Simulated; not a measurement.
# Sb_Si (−1) in a 108-atom cell of SiC (P6_3mc)

One charge state (−1) of a substitutional impurity in SiC (P6_3mc), run in a cell of 108 host atoms with 1 Si taken out and 1 Sb put in.

Calculated with an electronic-structure code; plane-wave PAW DFT, r2SCAN; relaxation and single points of a defect supercell at fixed charge in a uniform background.

## Step 1: Starting point

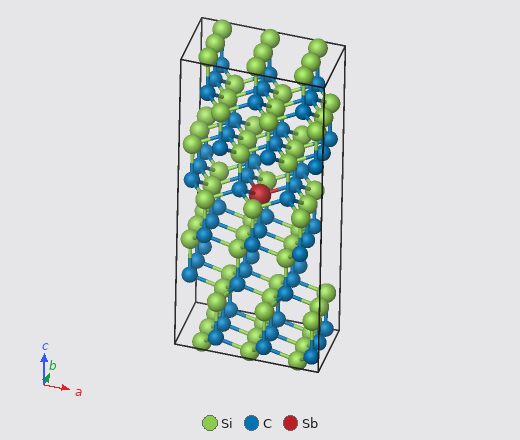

Start, viewed slightly off an axis; silicon green, carbon blue, antimony red. Some periodic images of atoms are drawn too.

The cell holds 108 atoms: 53 Si, 54 C and 1 Sb. Cell: a = 9.236 Å, b = 9.236 Å, c = 15.108 Å, α = 90.0°, β = 90.0°, γ = 120.0°. It derives from SiC (space group P6_3mc). Nearest the centre at fractional (0.667, 0.667, 0.500): Sb101 at 0.00 Å, C71 at 1.89 Å, C107 at 1.89 Å, C59 at 1.89 Å, C104 at 1.89 Å, Si77 at 3.08 Å, Si53 at 3.08 Å, Si5 at 3.08 Å. The cell carries charge −1.

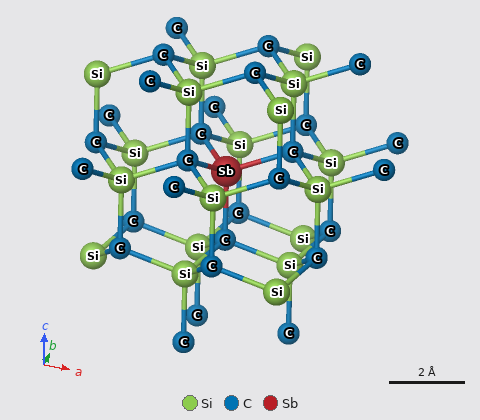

The atoms within 5 Å of the centre.

Screening for the image-charge correction: ε∞ = (7.09, 7.09, 7.35), ε0 = (10.43, 10.43, 10.95), computed on the host (DFPT, PBEsol, on the r2SCAN cell), and a cell off the functional's own equilibrium shifts the ionic part.

The cell's shortest repeat is 9.2 Å.

The run is spin-polarised, with the moment locked to 2 μB.

## Step 2: Relaxation, r2SCAN

Each atom starts 0.05 Å or so off its site in a random direction: a symmetric start keeps its symmetry, and would miss off-centre moves and Jahn–Teller distortions. Forces are taken at one point at (¼, ¼, ¼). The cell holds 1 electron more than the neutral one, with a uniform background that keeps it neutral on the whole. The moment is locked at 2 μB to get this spin state; other moments, where tried, are runs of their own.

File qm1_M2.relax/input.yaml:

```yaml
crystal:
  lattice:
    - [3.07866498, 0.0, 0.0]
    - [-1.53933249, 2.66620208, 0.0]
    - [0.0, 0.0, 15.1078644]
  atoms:
    - { symbol: Si, position: [0.33333333, 0.66666667, 0.8329854] }
    - { symbol: Si, position: [0.66666667, 0.33333333, 0.3329854] }
    - { symbol: Si, position: [0.66666667, 0.33333333, 0.66650102] }
    - { symbol: Si, position: [0.33333333, 0.66666667, 0.16650102] }
    - { symbol: Si, position: [0.0, 0.0, 0.49972248] }
    - { symbol: Si, position: [0.0, 0.0, 0.99972248] }
    - { symbol: C, position: [0.0, 0.0, 0.87436694] }
    - { symbol: C, position: [0.0, 0.0, 0.37436694] }
    - { symbol: C, position: [0.33333333, 0.66666667, 0.70799668] }
    - { symbol: C, position: [0.66666667, 0.33333333, 0.20799668] }
    - { symbol: C, position: [0.66666667, 0.33333333, 0.54152848] }
    - { symbol: C, position: [0.33333333, 0.66666667, 0.04152848] }
  supercell: [3, 3, 1]
  defects: [{ substitution: { at: 100, symbol: Sb } }]
total_charge: -1
basis:
  ecutwfc: 500
  xc_grid: 2
hamiltonian:
  xc: r2scan
  pseudopotentials: { kind: paw, paw: { folder: soft_1 } }
kpoints:
  mp_grid: { grid: [1, 1, 1], shift: [0.25, 0.25, 0.25] }
magnetization:
  spin_polarized: true
  initial_magnetization: 2
  spin_locking: { lock_magnetization: hard }
scf:
  occupations: { method: fixed }
  max_iter: 60
output:
  forces: true
  charged_corrections:
    epsilon: [7.09, 7.09, 7.35]
    static_epsilon: [10.43, 10.43, 10.95]
relax:
  f_tol: 0.02
  max_steps: 80
  random_displacement: { amplitude: 0.05, seed: 2393 }
checkpoint:
  write: "../qm1_M2.relax.run"
  compress: false
  write_wavefunctions: true
  write_every: 100000
```

Command:

```
dft run input.yaml --threads 4 --pin off --max-ram 15073MiB --backend cpu --events-out ev --progress --plain --runs-dir out
```

Numbers of over 12 decimals in the logs are rounded to 6 here.

The program printed:

```text
[... repeated set-up lines and file paths are left out, and long positions are rounded to six places ...]
Warning: This run holds its total moment fixed (magnetization.spin_locking.lock_magnetization: hard) and mixes its density by anderson or broyden (scf.mixing.algorithm, typed or taken by auto). [...]
Engine: dft, aarch64-unknown-linux-gnu
Pseudopotentials: kind: paw
Pseudopotential: Si, paw, valence charge 4, recommended cutoff 500 eV (meta_gga), soft_1/Si.paw
Pseudopotential: C, paw, valence charge 4, recommended cutoff 500 eV (meta_gga), soft_1/C.paw
Pseudopotential: Sb, paw, valence charge 15, recommended cutoff 500 eV (meta_gga), soft_1/Sb.paw
Functional definition: r2SCAN
  parameter k0 = 0.174
  parameter k1 = 0.065
  parameter a1 = 4.9479
  exchange = r2scan_x(k0 = k0, k1 = k1, a1 = a1)
  correlation = r2scan_c
Crystal: 108 atoms, lattice volume = 1116.095 Å³
Basis set: ecut = 500 eV, 28399 PW (Γ), exchange–correlation on 144×144×240 points (8 copies of the dense FFT grid, shifted against one another)
Bands: 331, of which v1, the nominal top of the filled ones, is band 222 counted from 1 (221 counted from 0)
Symmetry: 1 space group operations
k-points: 1
Non-local potential: Si, projectors of the file, l = 0: 2, l = 1: 2, l = 2: 1
Non-local potential: C, projectors of the file, l = 0: 2, l = 1: 2, l = 2: 1
Non-local potential: Sb, projectors of the file, l = 0: 2, l = 1: 2, l = 2: 2, l = 3: 1
PAW form: soft (Blöchl's): semilocal exchange-correlation on the pseudo side does not see the compensation charge
PAW frozen core: Si, regenerated for the run's functional (the file was generated under x = pbe(κ = 0.804, μ = 0.219515), c = pbe(β = 0.066725))
PAW frozen core: C, regenerated for the run's functional (the file was generated under x = pbe(κ = 0.804, μ = 0.219515), c = pbe(β = 0.066725))
PAW frozen core: Sb, regenerated for the run's functional (the file was generated under x = pbe(κ = 0.804, μ = 0.219515), c = pbe(β = 0.066725))
PAW one-centre angular grid: Si, 302 points (default); XC on 160 Gauss nodes
PAW one-centre angular grid: C, 302 points (default); XC on 219 of its mesh's 2255 points in the sphere
PAW one-centre angular grid: Sb, 590 points (default); XC on 160 Gauss nodes
Initial density: superposition of atomic densities (chi_scale 0.1, normalization cell)
Starting moments: Σ|m| = 2 μB on 108 of 108 sites
Initial wavefunctions: pseudopotential atomic-orbital guess
Functional: x = r2scan, c = r2scan; τ floored in thin density (d = 2e-4 eV/Å³)
SCF iter   1: F=—  HF=-54045.526096 eV  |F-HF|=—  |Δ(HF+E_count)|=         —  Δρ=7.22e-2 (↑7.11e-2 ↓7.22e-2)  dr2=2.84e2  dr2_τ=7.53e0  dr2_m=8.93e-3  M=2.000 μB ∫|m|=2.000 μB  β_m=1.20  ethr=3.10e-3  ⟨swp⟩=5.0  Hψ=2252  notcnv=0  defer=210
preconditioner: auto → Resta (q_TF=auto, 2.340 Å⁻¹)  ε∞=3.8  [insulator: Δε(μ)=0.191 eV  Ē_g=13.786 eV  n_scr=244 (ndim 8)  ℏωp=23.2 eV  f_vac=0.000  ε∞_Penn≈3.8]
spin=Collinear: Resta preconditioning applied to the charge; magnetization (m = ρ↑ − ρ↓) channel mixes plain (no charge-response kernel on spin).
SCF iter   2: F=—  HF=-53989.663408 eV  |F-HF|=—  |Δ(HF+E_count)|=    5.59e1  Δρ=4.17e-2 (↑4.16e-2 ↓4.17e-2)  dr2=9.29e1  dr2_τ=3.82e-1  dr2_m=1.10e-3  M=2.000 μB ∫|m|=2.070 μB  β_m=1.20  ethr=3.10e-3  ⟨swp⟩=3.0  Hψ=1125  notcnv=0  defer=214  κ⁻¹=1.0e0(r=1)
SCF iter   3: F=—  HF=-53972.090706 eV  |F-HF|=—  |Δ(HF+E_count)|=    1.76e1  Δρ=1.57e-2 (↑1.57e-2 ↓1.56e-2)  dr2=7.67e0  dr2_τ=3.39e-2  dr2_m=5.70e-4  M=2.000 μB ∫|m|=2.146 μB  β_m=1.20  ethr=3.10e-3  ⟨swp⟩=3.0  Hψ=1015  notcnv=0  defer=211  κ⁻¹=6.2e-2(r=2)
SCF iter   4: F=—  HF=-53972.794497 eV  |F-HF|=—  |Δ(HF+E_count)|=   7.04e-1  Δρ=1.03e-2 (↑1.03e-2 ↓1.03e-2)  dr2=2.68e0  dr2_τ=1.46e-2  dr2_m=2.57e-4  M=2.000 μB ∫|m|=2.136 μB  β_m=1.20  ethr=1.73e-3  ⟨swp⟩=3.0  Hψ=1007  notcnv=0  defer=214  κ⁻¹=4.2e-3(r=3)
SCF iter   5: F=—  HF=-53973.214406 eV  |F-HF|=—  |Δ(HF+E_count)|=   4.20e-1  Δρ=2.03e-3 (↑2.03e-3 ↓2.00e-3)  dr2=1.26e-1  dr2_τ=1.07e-3  dr2_m=7.62e-4  M=2.000 μB ∫|m|=2.112 μB  β_m=1.20  ethr=6.04e-4  ⟨swp⟩=2.5  Hψ=680  notcnv=0  defer=214  κ⁻¹=8.5e-4(r=4)
SCF iter   6: F=—  HF=-53973.259302 eV  |F-HF|=—  |Δ(HF+E_count)|=   4.49e-2  Δρ=7.99e-4 (↑7.58e-4 ↓7.99e-4)  dr2=3.92e-2  dr2_τ=1.14e-4  dr2_m=1.61e-4  M=2.000 μB ∫|m|=2.106 μB  β_m=1.20  ethr=2.83e-5  ⟨swp⟩=2.0  Hψ=730  notcnv=0  defer=214  κ⁻¹=3.4e-5(r=5)
SCF iter   7: F=—  HF=-53973.259309 eV  |F-HF|=—  |Δ(HF+E_count)|=   7.26e-6  Δρ=6.17e-4 (↑6.17e-4 ↓5.63e-4)  dr2=1.22e-2  dr2_τ=1.08e-4  dr2_m=5.51e-5  M=2.000 μB ∫|m|=2.108 μB  β_m=1.20  ethr=8.82e-6  ⟨swp⟩=3.0  Hψ=627  notcnv=0  defer=214  κ⁻¹=2.9e-5(r=6)
SCF iter   8: F=—  HF=-53973.261418 eV  |F-HF|=—  |Δ(HF+E_count)|=   2.11e-3  Δρ=2.57e-4 (↑2.48e-4 ↓2.57e-4)  dr2=3.75e-3  dr2_τ=1.24e-5  dr2_m=2.17e-5  M=2.000 μB ∫|m|=2.111 μB  β_m=1.20  ethr=2.75e-6  ⟨swp⟩=2.0  Hψ=798  notcnv=0  defer=214  κ⁻¹=4.7e-6(r=7)
SCF iter   9: F=—  HF=-53973.261385 eV  |F-HF|=—  |Δ(HF+E_count)|=   3.28e-5  Δρ=1.33e-4 (↑1.33e-4 ↓1.30e-4)  dr2=1.59e-3  dr2_τ=2.99e-6  dr2_m=8.33e-6  M=2.000 μB ∫|m|=2.110 μB  β_m=1.20  ethr=8.44e-7  ⟨swp⟩=2.5  Hψ=1068  notcnv=0  defer=214  κ⁻¹=1.8e-6(r=8)
SCF iter  10: F=—  HF=-53973.261555 eV  |F-HF|=—  |Δ(HF+E_count)|=   1.70e-4  Δρ=2.90e-5 (↑2.90e-5 ↓2.62e-5)  dr2=3.14e-5  dr2_τ=3.07e-7  dr2_m=1.07e-6  M=2.000 μB ∫|m|=2.109 μB  β_m=1.20  ethr=3.58e-7  ⟨swp⟩=3.0  Hψ=888  notcnv=0  defer=214  κ⁻¹=1.1e-6(r=8)
SCF iter  11: F=—  HF=-53973.261553 eV  |F-HF|=—  |Δ(HF+E_count)|=   2.09e-6  Δρ=1.92e-5 (↑1.77e-5 ↓1.92e-5)  dr2=2.63e-5  dr2_τ=5.45e-8  dr2_m=2.25e-7  M=2.000 μB ∫|m|=2.109 μB  β_m=1.20  ethr=2.25e-9  ⟨swp⟩=4.0  Hψ=1898  notcnv=0  κ⁻¹=1.7e-6(r=8)
SCF iter  12: F=-53973.261546 eV  HF=-53973.261547 eV  |F-HF|=4.52e-7  |Δ(HF+E_count)|=   6.40e-6  Δρ=8.32e-6 (↑8.32e-6 ↓7.88e-6)  dr2=2.38e-6  dr2_τ=1.25e-8  dr2_m=2.83e-8  M=2.000 μB ∫|m|=2.109 μB  ethr=2.25e-9  ⟨swp⟩=2.0  Hψ=1940  notcnv=0
SCF 1 converged in 12 iterations: F = -53973.261546 eV  dr2 = 2.38e-6
  greatest PAW one-centre occupation: 0.996 electrons in one spin orbital (limit 2), on the Sb atom at site 100 (counted from 0), in its partial waves of l = 2
relax step   1: F+E_penalty+E_count = -53973.26154631 eV  Δ(F+E_penalty+E_count) = +0.000e0 eV  max|allowed force component| = 7.541e0 eV/Å  Δτ_max = 0.0000 Å  (12 SCF iters, dr2 threshold 1.00e-5 eV, accepted)
[... the SCF cycles and remarks between the steps are left out from here to the last step ...]
[...]
SCF iter   4: F=—  HF=-53978.930131 eV  |F-HF|=—  |Δ(HF+E_count)|=   2.73e-5  Δρ=3.76e-5 (↑3.76e-5 ↓3.72e-5)  dr2=3.08e-5  dr2_τ=1.73e-7  dr2_m=1.37e-8  M=2.000 μB ∫|m|=2.084 μB  β_m=1.20  ethr=9.15e-8  ⟨swp⟩=2.0  Hψ=858  notcnv=0  defer=214  κ⁻¹=2.5e-3(r=3)
SCF iter   5: F=—  HF=-53978.929647 eV  |F-HF|=—  |Δ(HF+E_count)|=   4.83e-4  Δρ=1.69e-5 (↑1.67e-5 ↓1.69e-5)  dr2=5.90e-6  dr2_τ=4.39e-8  dr2_m=1.42e-8  M=2.000 μB ∫|m|=2.084 μB  β_m=1.20  ethr=6.94e-9  ⟨swp⟩=2.5  Hψ=888  notcnv=0  defer=210  κ⁻¹=1.2e-3(r=4)
SCF iter   6: F=—  HF=-53978.929650 eV  |F-HF|=—  |Δ(HF+E_count)|=   2.82e-6  Δρ=4.55e-6 (↑4.49e-6 ↓4.55e-6)  dr2=1.19e-6  dr2_τ=4.33e-9  dr2_m=4.76e-9  M=2.000 μB ∫|m|=2.084 μB  β_m=1.20  ethr=1.33e-9  ⟨swp⟩=2.5  Hψ=898  notcnv=0  defer=210  κ⁻¹=6.4e-5(r=5)
SCF iter   7: F=—  HF=-53978.929650 eV  |F-HF|=—  |Δ(HF+E_count)|=   3.02e-7  Δρ=1.90e-6 (↑1.90e-6 ↓1.60e-6)  dr2=5.39e-7  dr2_τ=7.55e-10  dr2_m=6.62e-9  M=2.000 μB ∫|m|=2.084 μB  β_m=1.20  ethr=2.68e-10  ⟨swp⟩=2.0  Hψ=738  notcnv=0  defer=210  κ⁻¹=2.7e-5(r=6)
SCF iter   8: F=—  HF=-53978.929650 eV  |F-HF|=—  |Δ(HF+E_count)|=   6.15e-9  Δρ=1.13e-6 (↑1.13e-6 ↓1.09e-6)  dr2=1.30e-7  dr2_τ=2.70e-10  dr2_m=9.26e-10  M=2.000 μB ∫|m|=2.084 μB  β_m=1.20  ethr=1.22e-10  ⟨swp⟩=1.5  Hψ=455  notcnv=0  defer=210  κ⁻¹=3.9e-6(r=7)
SCF iter   9: F=-53978.929650 eV  HF=-53978.929650 eV  |F-HF|=3.70e-9  |Δ(HF+E_count)|=   2.51e-8  Δρ=6.39e-7 (↑6.39e-7 ↓6.24e-7)  dr2=2.37e-8  dr2_τ=7.28e-11  dr2_m=1.46e-10  M=2.000 μB ∫|m|=2.084 μB  ethr=2.25e-11  ⟨swp⟩=3.5  Hψ=1560  notcnv=0
SCF 6 converged in 9 iterations: F = -53978.929650 eV  dr2 = 2.37e-8
relax step   6: F+E_penalty+E_count = -53978.92965034 eV  Δ(F+E_penalty+E_count) = -3.844e-4 eV  max|allowed force component| = 7.187e-3 eV/Å  Δτ_max = 0.0020 Å  (9 SCF iters, accepted)
NSCF: frozen V_eff on 1 k-points
the band table was solved once a step of the walk had ended and its energy, with any forces and stress, was formed, with the checks that follow a solve (3443 applications of the Hamiltonian). They found nothing against the state; [...]
iter 1 solved again at ethr=5.38e-12 eV; its pass at ethr=3.10e-3 eV (dr2=2.39e-8 eV) is discarded
SCF iter   1: F=—  HF=-53978.929650 eV  |F-HF|=—  |Δ(HF+E_count)|=         —  Δρ=6.39e-7 (↑6.39e-7 ↓6.24e-7)  dr2=2.38e-8  dr2_τ=7.28e-11  dr2_m=1.47e-10  M=2.000 μB ∫|m|=2.084 μB  β_m=1.20  ethr=5.38e-12  ⟨swp⟩=1.0  Hψ=1840  notcnv=0
SCF iter   2: F=-53978.929650 eV  HF=-53978.929650 eV  |F-HF|=6.14e-9  |Δ(HF+E_count)|=   4.29e-9  Δρ=4.69e-7 (↑4.62e-7 ↓4.69e-7)  dr2=5.18e-9  dr2_τ=3.96e-11  dr2_m=2.05e-11  M=2.000 μB ∫|m|=2.084 μB  ethr=5.37e-12  ⟨swp⟩=3.0  Hψ=1150  notcnv=0
SCF 7 converged in 2 iterations: F = -53978.929650 eV  dr2 = 5.18e-9
NSCF: frozen V_eff on 1 k-points
the band table was solved once a step of the walk had ended and its energy, with any forces and stress, was formed, with the checks that follow a solve (2148 applications of the Hamiltonian). They found nothing against the state; [...]
SCF converged after 2 iterations
Stability not checked: this state was not tested for a lower state beside it, because the mixer in use, unlike msr1, does not test its closes by its own steps (another_mixer; see scf.mixing.algorithm and scf.lower_state_search)
Magnetization: 2.0000 μB (223.0000 up, 221.0000 down)
Absolute magnetization: 2.0888 μB (∫|ρ↑−ρ↓|, with the PAW one-centre terms)
Spin contamination: 0.0016 ħ² per cell (⟨S²⟩ above its minimum at these occupations)
Per-site moments (μB) at R_I (Å): [(0.00281046, 0.775469), (0.00327747, 0.775522), (0.00692933, 0.774888), [... 105 left out ...]
Free energy (F): -53978.929650 eV
Harris-Foulkes:  -53978.929650 eV  (|F-HF|=6.14e-9)
Internal energy: -53978.929650 eV  (E = F + TS)
E sigma→0 (E₀):  -53978.929650 eV
Fermi energy:    12.308213 (↑ 12.308213, ↓ 9.300292) eV
--- Per-component energies (eV) ---
  E_band       = 1247.275971
  E_kinetic    = 7363.550767
  E_local      = -7163.977819  (includes V_loc(G=0)·N_el)
  E_nonlocal   = 2758.124197
  E_hartree    = 2648.686153
  E_xc         = -5530.668806
  E_vxc        = -6427.812027  (∫ρ·V_xc dr)
  E_paw        = -37528.768888  (= ΣΔE_a)
  E_vpaw       = -880.672915  (= ΣTr[D̂ρ^β])
  E_aug_tail   = 0.000833  (compensation charges beyond the density's cutoff)
  E_vtau       = 300.690436  (kinetic-family band-sum trace: ∫τ·v_τ [+ j·A + Jᵃ·Aᵃ] dr)
  E_ewald      = -16520.993402
  E_core_change = -4.882687  (= ΣΔE_core)
  E_smearing   = -0.000000  (= −TS)
  E_closure    = -0.000000  (closes the sum)
  E_deformation_potential = -18.262374  (in the stress; not in F)
  Σ components = -53978.929650   (vs F -53978.929650, Δ=0.00e0)
--- Forces (eV/Å), atoms counted from 1 ---
  atom   1  Si    -0.00048081     0.00029996    -0.00005790
  atom   2  Si    -0.00135581     0.00228272    -0.00259037
  [... 2 atoms left out ...]
  atom   5  Si    -0.00031160     0.00013098     0.00244496
  [... 47 atoms left out ...]
  atom  53  Si     0.00196430     0.00021830     0.00248693
  [... 5 atoms left out ...]
  atom  59  C     -0.00016644     0.00430860    -0.00287435
  [... 5 atoms left out ...]
  atom  65  Si     0.00160707     0.00243857     0.00220749
  [... 5 atoms left out ...]
  atom  71  C     -0.00084861     0.00049525    -0.00360497
  [... 5 atoms left out ...]
  atom  77  Si     0.00081383    -0.00176349     0.00145116
  [... 11 atoms left out ...]
  atom  89  Si    -0.00138473    -0.00012350     0.00033685
  [... 11 atoms left out ...]
  atom 101  Sb    -0.00210030    -0.00106545     0.00690592
  [... 2 atoms left out ...]
  atom 104  C     -0.00139727    -0.00156866     0.00132066
  [... 2 atoms left out ...]
  atom 107  C     -0.00080903     0.00029328    -0.00216807
  [... 1 atom left out ...]
  max |Σ_I F_I| component: 2.87e-2 eV/Å
--- Charged-cell corrections in eV (Makov–Payne, q = -1.000 e, ε = [10.430, 10.430, 10.950]) ---
  F (periodic)     = -53978.929650  (uncorrected; the corrections below are reported, never added to it)
  E_corr1          = +0.166523  (monopole, q²α_M/2ε̄L, of the cell on which ε is isotropic)
  F Makov-Payne    = -53978.763128  (F + E_corr1; no measured alignment; for a localised charge, not one spread in a band: unchecked)
  no potential alignment in this run, which stands beside a crystal: run the host's input off dft write-host-input, and read the two finished runs by dft place-levels (neither reads a slab, a wire or a sheet, whose cell leaves a vacuum)
--- Band table (eV) ---
  k-point 0 ↑: bands = ["-20.4380", "-20.4304", "-20.4263", "-20.3464", [... 323 left out ...] "18.2795", "18.3199", "18.3597", "18.3811"]
  k-point 0 ↓: bands = ["-20.4310", "-20.4203", "-20.4172", "-20.3386", [... 323 left out ...] "18.3137", "18.3570", "18.4042", "18.4240"]
--- Relaxed structure (6 steps of the walk, 5 accepted, 0 SCFs on fresh bases) ---
  F+E_penalty+E_count = -53978.92965034 eV   max|allowed force component| = 7.187e-3 eV/Å
  atoms:
    - { symbol: Si, position: [0.112911, 0.220810, 0.832488] }
    - { symbol: Si, position: [0.221258, 0.112260, 0.331648] }
    [... 2 atoms left out ...]
    - { symbol: Si, position: [0.004049, 0.005513, 0.499132] }
    [... 47 atoms left out ...]
    - { symbol: Si, position: [0.327692, 0.329190, 0.499138] }
    [... 5 atoms left out ...]
    - { symbol: C, position: [0.544475, 0.424109, 0.545359] }
    [... 5 atoms left out ...]
    - { symbol: Si, position: [0.328333, 0.666709, 0.499252] }
    [... 5 atoms left out ...]
    - { symbol: C, position: [0.545958, 0.786983, 0.545204] }
    [... 5 atoms left out ...]
    - { symbol: Si, position: [0.666464, 0.004867, 0.499260] }
    [... 11 atoms left out ...]
    - { symbol: Si, position: [0.666074, 0.329031, 0.499311] }
    [... 11 atoms left out ...]
    - { symbol: Sb, position: [0.666764, 0.666554, 0.499249] }
    [... 2 atoms left out ...]
    - { symbol: C, position: [0.664838, 0.668540, 0.362567] }
    [... 2 atoms left out ...]
    - { symbol: C, position: [0.909043, 0.788582, 0.545373] }
    [... 1 atom left out ...]
```

Wall time 9.6 min (4 threads of Arm Neoverse V1, shared host); peak memory 5.4 GiB; 38 min of CPU time.

Step by step:

```tsv
step	energy less that of the first step (eV)	largest force component (eV/Å)
1	0.0000	7.5409
2	-4.7551	1.6840
3	-5.6601	0.1476
4	-5.6677	0.0291
5	-5.6662	0.0674
6	-5.6681	0.0072
```

Relaxation step 5 was tried and not accepted.

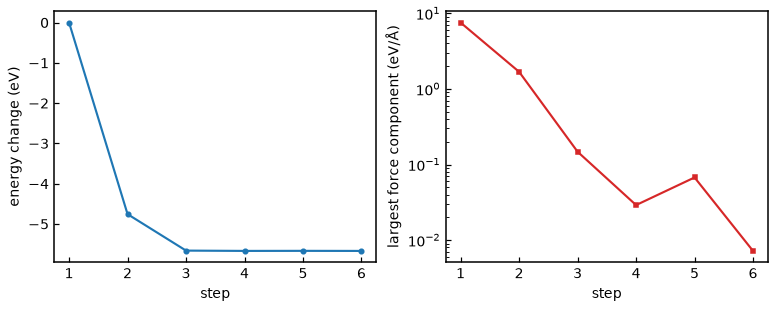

Energy and largest force along the relaxation.

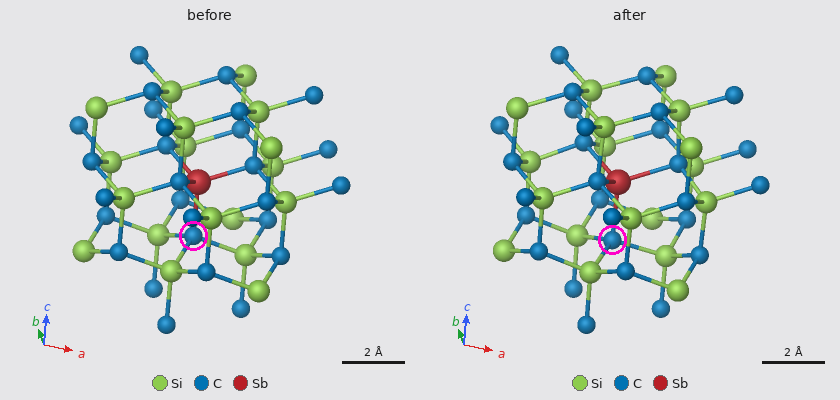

Before and after: the atoms that start within 5 Å of the centre. C104, which moves most, is ringed if it is among them.

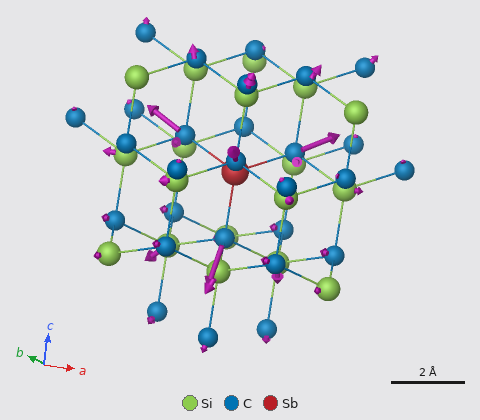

Displacements in the relaxation from the typed sites near the centre, exaggerated, the mean shift taken out; the longest in the cell stands for 0.18 Å.

The atoms that moved most (Å, from the sites as typed, ahead of the random displacement, the mean shift of all atoms taken out):

```tsv
atom	dx	dy	dz	length
C104	-0.030	0.016	-0.172	0.175
C59	-0.013	-0.162	0.064	0.174
C107	0.132	0.087	0.065	0.171
C71	-0.135	0.075	0.062	0.167
Si62	-0.054	0.031	-0.056	0.083
Si99	0.030	0.012	0.057	0.066
Si50	-0.023	-0.024	-0.056	0.065
Si51	0.005	-0.030	0.057	0.065
```

The largest force component ends at 0.0072 eV/Å, within the tolerance of 0.02 eV/Å. The energy fell by 5.67 eV, counted from the randomly displaced start.

Neighbours of Sb101 at the end:

```tsv
atom	distance (Å)
C71	2.051
C107	2.059
C59	2.061
C104	2.065
Si89	3.114
Si29	3.115
Si5	3.123
Si53	3.124
Si77	3.126
Si65	3.126
Si63	3.140
Si50	3.142
Si98	3.143
Si51	3.148
Si99	3.151
Si62	3.162
```

(Continued in part 2 of 2.)

[Logs are printed without paths, hosts, clocks, repeated set-up lines and the standing remarks that a program may print on its own settings, such as how far it seeks lower states.]

[Hosts, paths, dates, database ids (printed as entryN), source tags and the programs' standing remarks are cut or masked in the printed files.]

[A defect's name tells the site on which it was built; relaxed atoms can leave that site.]

[For some hosts the program warned that the k-mesh of the response run may be too coarse for force constants and the static dielectric constant; such warnings are not shown here.]
